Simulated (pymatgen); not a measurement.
# Ba₇Al₄Ge₉ with part of its Ge replaced by Si

Ba₇Al₄Ge₉, orthorhombic, space group Fmm2 (No. 42), a = 10.418 Å, b = 25.821 Å and c = 8.717 Å (computed by DFT). Kinematic patterns for neutrons of 1.494 Å, with 40 % of the Ge atoms replaced at random by Si. Each pattern is scaled to its strongest line.

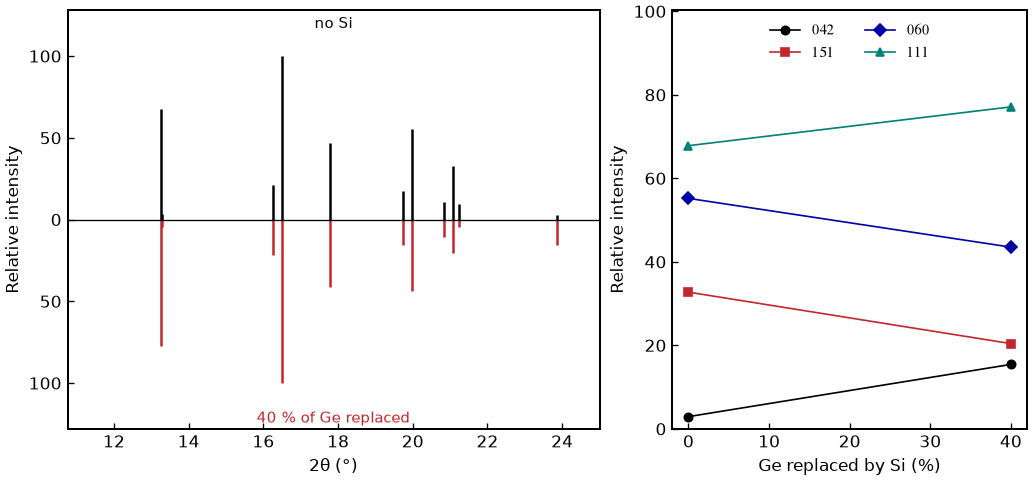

(042) at 23.87° changes most, from 3 % of the strongest line to 15 %. For neutrons Ge has a scattering length of 8.2 fm and Si one of 4.1 fm, so the site's average goes to 6.6 fm. The cell was kept fixed, so the lines stay where they are; in a real solid solution the lattice constants would change too and shift them. The structure is taken as given: this run doesn't tell whether it is the form that the compound takes at room conditions.

Measured cost of the runs behind these results (pymatgen, neutron powder pattern, Ba7Al4Ge9): 2 runs, 2.5 to 2.6 s each, on 1 thread of Arm Neoverse N1, shared host.
